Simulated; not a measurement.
# H2: geometry relaxation

- system: H2
- method: RKS PBE0-D4/def2-TZVP

Figures and captions count atoms from 1; the log counts them from 0 in places.

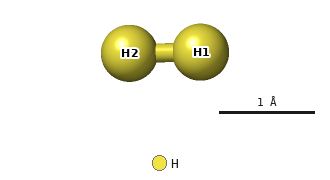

Fig. 1: The starting structure (ball-and-stick view, seen at a tilt; atoms are numbered from 1 in the order of the input).

## The input
```yaml
crystal:
  periodic: [false, false, false]
  atoms:
    - {symbol: H, position_ang: [0.559070, 0.462108, -2.882453]}
    - {symbol: H, position_ang: [0.642954, 0.155220, -2.202293]}
basis:
  gaussian: {orbitals: def2-TZVP}
hamiltonian: {xc: pbe0, dispersion: d4}
relax: {f_tol: 0.005, max_steps: 200}
```

Hardware: 4 threads of AMD EPYC, 15 GiB of memory available, shared host.

Launched with:
```bash
dft run in.yaml --threads 4 --pin off --events-out ev --progress --plain --max-ram 9574MiB
```

## Log
```
Functional definition: PBE0
  name "PBE0"
  cite "Adamo & Barone, J. Chem. Phys. 110, 6158 (1999) doi:10.1063/1.478522"
  cite "Perdew, Burke & Ernzerhof, Phys. Rev. Lett. 77, 3865 (1996) doi:10.1103/PhysRevLett.77.3865"
  parent pbe
  parameter a = 0.25
  parameter kappa = 0.804
  parameter beta = 0.06672455060314922
  exchange = (1 - a)*pbe_x(kappa = kappa, mu = beta*pi^2/3) + a*exact_x
  correlation = pbe_c(beta = beta)
88 factors; their error is unknown
mean field evaluation 1: about -31.7053 eV, gradient 5.0e0 eV
mean field evaluation 2: about -31.7884 eV, gradient 7.3e-1 eV
mean field evaluation 4: about -31.7882 eV, gradient 5.9e-2 eV
mean field evaluation 8: about -31.7882 eV, gradient 1.7e-5 eV
mean field -31.78824390 eV, -1.1681964164 hartree, gradient 1.7e-5 eV, S^2 0.000000; 0 other end points of the search recorded, 0 dependent functions left out
the calculation of the forces begins
reference -31.78825979 eV, -1.1681970005 hartree; 1, 1 occupied and 11, 11 virtual orbitals, 88 factors
relax step   1: F+E_penalty+E_count = -31.78985217 eV  Δ(F+E_penalty+E_count) = +0.000e0 eV  max|allowed force component| = 1.538e-1 eV/Å  Δτ_max = 0.0000 Å  (15 SCF iters, accepted)
these checks for a lower state are left out or cut short: starts, cluster_reference, orbital_swaps, neighbouring_geometries, increment
88 factors; their error is unknown
mean field evaluation 16: about -31.7887 eV, gradient 8.2e-6 eV
mean field -31.78865262 eV, -1.1682114367 hartree, gradient 8.2e-6 eV, S^2 0.000000; 0 other end points of the search recorded, 0 dependent functions left out
the calculation of the forces begins
reference -31.78866849 eV, -1.1682120197 hartree; 1, 1 occupied and 11, 11 virtual orbitals, 88 factors
relax step   2: F+E_penalty+E_count = -31.79025919 eV  Δ(F+E_penalty+E_count) = -4.070e-4 eV  max|allowed force component| = 2.562e-3 eV/Å  Δτ_max = 0.0023 Å  (18 SCF iters, accepted)
88 factors; their error is unknown
mean field -31.78865262 eV, -1.1682114367 hartree, gradient 8.1e-6 eV, S^2 0.000000; 1 other end points of the search recorded, 0 dependent functions left out
the calculation of the forces begins
reference -31.78866849 eV, -1.1682120197 hartree; 1, 1 occupied and 11, 11 virtual orbitals, 88 factors
Total energy: -31.79027505 eV, -1.1682710599 hartree
Atom 0 at     0.559332     0.461149    -2.880327 Å, force     0.000316    -0.001156     0.002562 eV/Å
Atom 1 at     0.642692     0.156179    -2.204419 Å, force    -0.000316     0.001156    -0.002562 eV/Å
Dipole moment:    -0.000000     0.000000    -0.000000 e Å
```

## Trajectory as extended XYZ (Å, eV, eV/Å), 2 frames, from step=1 to step=2
```
2
Properties=species:S:1:pos:R:3:forces:R:3 step=1 energy=-31.78985
H     0.5591    0.4621   -2.8825    0.0190  -0.0694   0.1538
H     0.6430    0.1552   -2.2023   -0.0190   0.0694  -0.1538
2
Properties=species:S:1:pos:R:3:forces:R:3 step=2 energy=-31.79026
H     0.5593    0.4611   -2.8803    0.0003  -0.0012   0.0026
H     0.6427    0.1562   -2.2044   -0.0003   0.0012  -0.0026
```

## Summary

```tsv
quantity	value
outcome	converged
total energy	−31.7903 eV
mean-field energy	−31.7887 eV
dispersion energy	−0.0016 eV
SCF solution under orbital rotations	stable
largest force (length of the vector) at the end	0.003 eV/Å
dipole moment	0.00 D
peak memory	0.49 GiB
```

Timing: the PBE0-D4/def2-TZVP relaxation behind this (2 atoms in its input) took 0.1 s of wall time on 4 threads of AMD EPYC 9R45. The machine was shared, so the time is rough. The program was a development build.
